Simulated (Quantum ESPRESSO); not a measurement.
# The (110) face of bcc Rb (4-atom slab): surface electronic structure

How far below the vacuum do the levels of the (110) face of bcc Rb (4-atom slab) lie, and where along the normal do they sit?

Method: DFT, PBEsol, plane waves, ultrasoft GBRV pseudopotentials, scalar-relativistic, in the first sound run; inputs show where later runs differ, in Quantum ESPRESSO 7.5.

The database entry behind the starting cell lists a temperature near 78 K, so it need not match the best structure at ambient conditions.

## Step 1: The starting structure

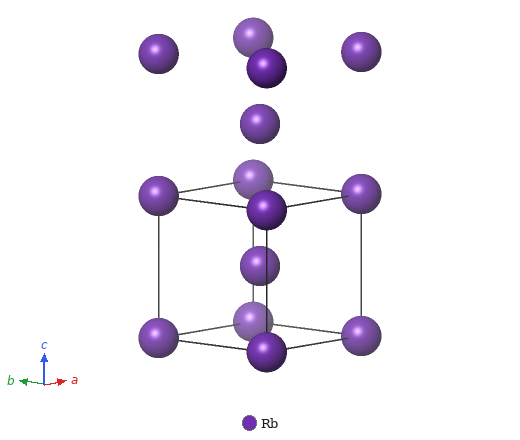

The starting structure, seen from a free direction (rubidium purple). 1×1×2 cells are drawn. This picture shows the conventional cell, with its axes. Some periodic images of atoms are drawn too.

## Step 2: The crystal that the slab is cut from: self-consistent run

The crystal itself, as given and without relaxation, is the reference for what the surface changes.

The input, scf.in:

```
&control
  calculation = 'scf'
  prefix = 'pes'
  outdir = './tmp'
  pseudo_dir = './pp'
  tprnfor = .true.
  tstress = .true.
/
&system
  ibrav = 0
  nat = 1
  ntyp = 1
  ecutwfc = 40.0
  ecutrho = 200.0
  occupations = 'smearing'
  nbnd = 17
  smearing = 'fd'
  degauss = 0.00367
/
&electrons
  conv_thr = 1e-09
  mixing_beta = 0.5
  electron_maxstep = 120
/
ATOMIC_SPECIES
Rb 85.4678 rb_pbesol_v1.uspp.F.UPF
CELL_PARAMETERS angstrom
 -2.802500000 2.802500000 2.802500000
 2.802500000 -2.802500000 2.802500000
 2.802500000 2.802500000 -2.802500000
ATOMIC_POSITIONS crystal
Rb 0.000000000 0.000000000 0.000000000
K_POINTS automatic
10 10 10 0 0 0
```

Run with:

```console
> OMP_NUM_THREADS=1 mpirun -n 8 pw.x -nk 8 -in scf.in > scf.out
```

What it wrote:

```text
Program PWSCF v.7.5 starts

     This program is part of the open-source Quantum ESPRESSO suite
     for quantum simulation of materials; please cite
         "P. Giannozzi et al., J. Phys.:Condens. Matter 21 395502 (2009);
         "P. Giannozzi et al., J. Phys.:Condens. Matter 29 465901 (2017);
         "P. Giannozzi et al., J. Chem. Phys. 152 154105 (2020);
          URL
     in publications or presentations arising from this work. More details at

     Parallel version (MPI & OpenMP), running on       8 processor cores
     Number of MPI processes:                 8
     Threads/MPI process:                     1

     MPI processes distributed on     1 nodes
     13948 MiB available memory on the printing compute node when the environment starts

     Current dimensions of program PWSCF are:
     Max number of different atomic species (ntypx) = 10
     Max number of k-points (npk) =  40000
     Max angular momentum in pseudopotentials (lmaxx) =  4
     Message from routine setup:
     using ibrav=0 with symmetry is DISCOURAGED, use correct ibrav instead

     K-points division:     npool     =       8
     Subspace diagonalization in iterative solution of the eigenvalue problem:
     a serial algorithm will be used

     G-vector sticks info
     --------------------
     sticks:   dense  smooth     PW     G-vecs:    dense   smooth      PW
     Sum        1259    1019    341                28483    20377    3997

     Using Slab Decomposition

     bravais-lattice index     =            0
     lattice parameter (alat)  =       9.1729  a.u.
     unit-cell volume          =     594.1464 (a.u.)^3
     number of atoms/cell      =            1
     number of atomic types    =            1
     number of electrons       =         9.00
     number of Kohn-Sham states=           17
     kinetic-energy cutoff     =      40.0000  Ry
     charge density cutoff     =     200.0000  Ry
     scf convergence threshold =      1.0E-09
     mixing beta               =       0.5000
     number of iterations used =            8  plain     mixing
     Exchange-correlation= SLA  PW   PSX  PSC
                           (   1   4  10   8   0   0   0)

     celldm(1)=   9.172867  celldm(2)=   0.000000  celldm(3)=   0.000000
     celldm(4)=   0.000000  celldm(5)=   0.000000  celldm(6)=   0.000000

     crystal axes: (cart. coord. in units of alat)
               a(1) = (  -0.577350   0.577350   0.577350 )
               a(2) = (   0.577350  -0.577350   0.577350 )
               a(3) = (   0.577350   0.577350  -0.577350 )

     reciprocal axes: (cart. coord. in units 2 pi/alat)
               b(1) = ( -0.000000  0.866025  0.866025 )
               b(2) = (  0.866025 -0.000000  0.866025 )
               b(3) = (  0.866025  0.866025  0.000000 )

     PseudoPot. # 1 for Rb read from file:
     ./pp/rb_pbesol_v1.uspp.F.UPF
     Pseudo is Ultrasoft + core correction, Zval =  9.0
     Generated by new atomic code, or converted to UPF format
     Using radial grid of  881 points,  6 beta functions with:
                l(1) =   0
                l(2) =   0
                l(3) =   1
                l(4) =   1
                l(5) =   2
                l(6) =   2
     Q(r) pseudized with  8 coefficients,  rinner =    1.900   1.900   1.900
                                                       1.900   1.900

     atomic species   valence    mass     pseudopotential
     Rb                9.00    85.46780     Rb( 1.00)

     48 Sym. Ops., with inversion, found

   Cartesian axes

     site n.     atom                  positions (alat units)
         1        Rb     tau(   1) = (   0.0000000   0.0000000   0.0000000  )

     number of k points=    47  Fermi-Dirac smearing, width (Ry)=  0.0037
                       cart. coord. in units 2pi/alat
        k(    1) = (   0.0000000   0.0000000   0.0000000), wk =   0.0020000
        k(    2) = (   0.0866025   0.0866025   0.0000000), wk =   0.0240000
        k(    3) = (   0.1732051   0.1732051   0.0000000), wk =   0.0240000
        k(    4) = (   0.2598076   0.2598076   0.0000000), wk =   0.0240000
        k(    5) = (   0.3464102   0.3464102   0.0000000), wk =   0.0240000
        k(    6) = (  -0.4330127  -0.4330127   0.0000000), wk =   0.0120000
        k(    7) = (   0.1732051   0.0866025   0.0866025), wk =   0.0480000
        k(    8) = (   0.2598076   0.1732051   0.0866025), wk =   0.0960000
        k(    9) = (   0.3464102   0.2598076   0.0866025), wk =   0.0960000
        k(   10) = (   0.4330127   0.3464102   0.0866025), wk =   0.0960000
        k(   11) = (   0.3464102   0.1732051   0.1732051), wk =   0.0480000
        k(   12) = (   0.4330127   0.2598076   0.1732051), wk =   0.0960000
        k(   13) = (   0.5196152   0.3464102   0.1732051), wk =   0.0480000
        k(   14) = (   0.5196152   0.2598076   0.2598076), wk =   0.0480000
        k(   15) = (   0.1732051   0.1732051   0.1732051), wk =   0.0160000
        k(   16) = (   0.2598076   0.2598076   0.1732051), wk =   0.0480000
[...]
k(   40) = (  -0.6928203  -0.1732051  -0.1732051), wk =   0.0160000
        k(   41) = (  -0.0000000  -0.0000000   0.5196152), wk =   0.0120000
        k(   42) = (   0.0000000  -0.0866025   0.6062178), wk =   0.0480000
        k(   43) = (  -0.8660254  -0.1732051  -0.1732051), wk =   0.0240000
        k(   44) = (  -0.7794229  -0.0866025  -0.1732051), wk =   0.0480000
        k(   45) = (   0.0000000   0.0000000   0.6928203), wk =   0.0120000
        k(   46) = (  -0.8660254  -0.0866025  -0.0866025), wk =   0.0240000
        k(   47) = (  -0.8660254  -0.8660254  -0.8660254), wk =   0.0020000

     Dense  grid:    28483 G-vectors     FFT dimensions: (  45,  45,  45)

     Smooth grid:    20377 G-vectors     FFT dimensions: (  40,  40,  40)

     Estimated max dynamical RAM per process >      35.59 MB

     Estimated total dynamical RAM >     236.03 MB

     Initial potential from superposition of free atoms

     starting charge       8.4942, renormalised to       9.0000

     negative rho (up, down):  7.249E-02 0.000E+00
     Starting wfcs are   10 randomized atomic wfcs +    7 random wfcs

     total cpu time spent up to now is        0.7 secs

     per-process dynamical memory:    24.9 Mb

     Self-consistent Calculation

     iteration #  1     ecut=    40.00 Ry     beta= 0.50
     Davidson diagonalization with overlap
     ethr =  1.00E-02,  avg # of iterations =  6.8

     negative rho (up, down):  6.790E-02 0.000E+00

     total cpu time spent up to now is        1.9 secs

     total energy              =     -53.10220820 Ry
[...]
iteration #  8     ecut=    40.00 Ry     beta= 0.50
     Davidson diagonalization with overlap
     ethr =  6.33E-11,  avg # of iterations =  3.3

     negative rho (up, down):  6.837E-02 0.000E+00

     total cpu time spent up to now is        7.0 secs

     End of self-consistent calculation

          k = 0.0000 0.0000 0.0000 (  2491 PWs)   bands (ev):

   -26.7761 -10.8176 -10.8176 -10.8176   0.0458   5.7784   5.7784   5.7784
     6.7476   6.7476   8.8435   8.8435   8.8435  11.6222  11.6222  11.6223
    12.8145

          k = 0.0866 0.0866 0.0000 (  2541 PWs)   bands (ev):

   -26.7757 -10.8282 -10.8211 -10.8176   0.1675   5.5833   5.6117   5.8912
     6.5215   6.7010   9.0559   9.1768   9.4613  10.8090  10.9414  11.4769
    13.0659

          k = 0.1732 0.1732 0.0000 (  2525 PWs)   bands (ev):

   -26.7744 -10.8557 -10.8301 -10.8176   0.5207   4.9329   5.2686   6.2243
     6.5025   6.6487   9.2856   9.4874  10.0111  10.3732  10.7491  11.0100
    13.2694

          k = 0.2598 0.2598 0.0000 (  2527 PWs)   bands (ev):

   -26.7729 -10.8891 -10.8412 -10.8177   1.0705   4.1646   4.9463   6.6044
     6.7083   6.7612   8.5816   8.6630  10.2429  11.0523  11.1152  11.7382
    12.7727

          k = 0.3464 0.3464 0.0000 (  2549 PWs)   bands (ev):

   -26.7717 -10.9156 -10.8502 -10.8177   1.7512   3.4169   4.7324   6.5120
     6.9341   7.4709   7.9344   8.2649   9.3227  11.6509  12.2001  12.2832
    12.6157

          k =-0.4330-0.4330 0.0000 (  2556 PWs)   bands (ev):

   -26.7712 -10.9257 -10.8536 -10.8177   2.2946   2.8679   4.6584   6.3977
     7.3067   7.3840   8.1517   8.2840   8.5594  11.3354  12.7418  12.9526
    13.2549

          k = 0.1732 0.0866 0.0866 (  2548 PWs)   bands (ev):

   -26.7748 -10.8472 -10.8249 -10.8202   0.4051   5.1970   5.3081   6.1035
     6.3354   6.8253   9.2700   9.5602  10.0867  10.0898  10.7283  11.0881
    13.5111

          k = 0.2598 0.1732 0.0866 (  2537 PWs)   bands (ev):

   -26.7734 -10.8758 -10.8357 -10.8212   0.8584   4.5314   4.9493   6.3522
     6.4867   6.9866   8.6580   9.3517  10.0491  10.2782  11.2530  11.7273
    13.3471

          k = 0.3464 0.2598 0.0866 (  2544 PWs)   bands (ev):

[...]
12.7814

          k = 0.4330 0.3464 0.0866 (  2540 PWs)   bands (ev):

[...]
13.5680

          k = 0.3464 0.1732 0.1732 (  2532 PWs)   bands (ev):

[...]
13.2854

          k = 0.4330 0.2598 0.1732 (  2544 PWs)   bands (ev):

[...]
13.5509

          k = 0.5196 0.3464 0.1732 (  2552 PWs)   bands (ev):

[...]
13.8410

          k = 0.5196 0.2598 0.2598 (  2537 PWs)   bands (ev):

[...]
13.7229

          k = 0.1732 0.1732 0.1732 (  2532 PWs)   bands (ev):

[...]
13.5782

          k = 0.2598 0.2598 0.1732 (  2536 PWs)   bands (ev):

[...]
12.8719

          k = 0.3464 0.3464 0.1732 (  2524 PWs)   bands (ev):

[...]
k = 0.4330 0.4330 0.1732 (  2532 PWs)   bands (ev):

[...]
k = 0.0000 0.0000 0.1732 (  2551 PWs)   bands (ev):

[...]
k = 0.3464 0.2598 0.2598 (  2524 PWs)   bands (ev):

[...]
k = 0.4330 0.3464 0.2598 (  2530 PWs)   bands (ev):

[...]
k = 0.0000-0.0866 0.2598 (  2540 PWs)   bands (ev):

[...]
k = 0.5196 0.3464 0.3464 (  2538 PWs)   bands (ev):

[...]
k =-0.0000-0.1732 0.3464 (  2545 PWs)   bands (ev):

[...]
k = 0.0866-0.0866 0.3464 (  2545 PWs)   bands (ev):

[...]
k = 0.0000-0.2598 0.4330 (  2541 PWs)   bands (ev):

[...]
k = 0.0866-0.1732 0.4330 (  2535 PWs)   bands (ev):

[...]
k =-0.8660-0.3464-0.3464 (  2540 PWs)   bands (ev):

[...]
k =-0.7794-0.2598-0.3464 (  2544 PWs)   bands (ev):

[...]
k =-0.6928-0.1732-0.3464 (  2541 PWs)   bands (ev):

[...]
k =-0.6928-0.2598-0.2598 (  2532 PWs)   bands (ev):

[...]
k = 0.3464 0.3464 0.3464 (  2511 PWs)   bands (ev):

[...]
k = 0.4330 0.4330 0.3464 (  2536 PWs)   bands (ev):

[...]
k = 0.0000 0.0000 0.3464 (  2551 PWs)   bands (ev):

[...]
k =-0.0000-0.0866 0.4330 (  2536 PWs)   bands (ev):

[...]
k = 0.0000-0.1732 0.5196 (  2543 PWs)   bands (ev):

[...]
k = 0.0866-0.0866 0.5196 (  2548 PWs)   bands (ev):

[...]
k =-0.8660-0.2598-0.2598 (  2550 PWs)   bands (ev):

[...]
k =-0.7794-0.1732-0.2598 (  2540 PWs)   bands (ev):

[...]
k =-0.6928-0.1732-0.1732 (  2547 PWs)   bands (ev):

[...]
13.9405

          k =-0.0000-0.0000 0.5196 (  2535 PWs)   bands (ev):

[...]
12.7804

          k = 0.0000-0.0866 0.6062 (  2541 PWs)   bands (ev):

[...]
13.4771

          k =-0.8660-0.1732-0.1732 (  2554 PWs)   bands (ev):

[...]
13.4134

          k =-0.7794-0.0866-0.1732 (  2550 PWs)   bands (ev):

   -26.7683 -10.8997 -10.8897 -10.8721   3.0470   3.3931   4.4928   5.4917
     5.7607   7.6114   8.1126   8.5675   8.8605  11.6751  11.9008  13.1868
    13.4217

          k = 0.0000 0.0000 0.6928 (  2534 PWs)   bands (ev):

   -26.7680 -10.8936 -10.8871 -10.8871   2.9678   3.4869   5.1934   5.2684
     5.2684   7.7771   7.9622   8.5524   8.5524  11.7373  12.1729  13.0536
    14.4119

          k =-0.8660-0.0866-0.0866 (  2522 PWs)   bands (ev):

   -26.7677 -10.8978 -10.8909 -10.8876   3.2396   3.3262   4.9650   5.3143
     5.5840   7.4940   8.1245   8.1887   8.4193  12.0634  12.1611  12.8163
    14.2869

          k =-0.8660-0.8660-0.8660 (  2550 PWs)   bands (ev):

   -26.7673 -10.8948 -10.8948 -10.8948   3.3095   3.3095   5.3874   5.3874
     5.3874   7.0432   8.1542   8.1542   8.1542  12.3297  12.3297  12.5434
    15.1213

     the Fermi energy is     2.0657 ev

!    total energy              =     -53.12081031 Ry
     estimated scf accuracy    <          6.5E-12 Ry
     smearing contrib. (-TS)   =      -0.00068621 Ry
     internal energy E=F+TS    =     -53.12012411 Ry

     The total energy is F=E-TS. E is the sum of the following terms:
     one-electron contribution =     -26.33712989 Ry
     hartree contribution      =      13.94094925 Ry
     xc contribution           =     -12.89347916 Ry
     ewald contribution        =     -27.83046430 Ry

     convergence has been achieved in   8 iterations

     negative rho (up, down):  6.837E-02 0.000E+00

     Forces acting on atoms (cartesian axes, Ry/au):

     atom    1 type  1   force =     0.00000000    0.00000000    0.00000000

     Total force =     0.000000     Total SCF correction =     0.000000

     Computing stress (Cartesian axis) and pressure

     negative rho (up, down):  6.837E-02 0.000E+00
          total   stress  (Ry/bohr**3)                   (kbar)     P=       -0.50
  -0.00000341   0.00000000   0.00000000           -0.50        0.00        0.00
   0.00000000  -0.00000341   0.00000000            0.00       -0.50        0.00
   0.00000000   0.00000000  -0.00000341            0.00        0.00       -0.50

     XML data file, charge density, pseudopotentials, collected wavefunctions

     Called by init_run:

     Called by electrons:

     Called by c_bands:

     Called by *egterg:

     Called by h_psi:
                                        0.00s GPU  (     211 calls)

     General routines

     Parallel routines

=------------------------------------------------------------------------------=
   JOB DONE.
=------------------------------------------------------------------------------=
```

Elapsed: 8 s, on 8 MPI ranks of Arm Neoverse N1, shared host.

This step gave:

| Property | Result |
| --- | --- |
| free energy | -722.7454 eV |
| Fermi energy | 2.066 eV |
| pressure | -0.05 GPa |

The run ends at a pressure of -0.05 GPa.

(Continued in part 2 of 9.)

[Logs are printed without paths, hosts, clocks, repeated set-up lines and the standing remarks that a program may print on its own settings, such as how far it seeks lower states.]

[Hosts, paths, dates, database ids (printed as entryN), source tags and the programs' standing remarks are cut or masked in the printed files.]

[Maps of the electrostatic potential energy from the unnamed code leave out the sawtooth potential of an applied field or a dipole correction, so their vacuum need not be flat; work functions include it.]
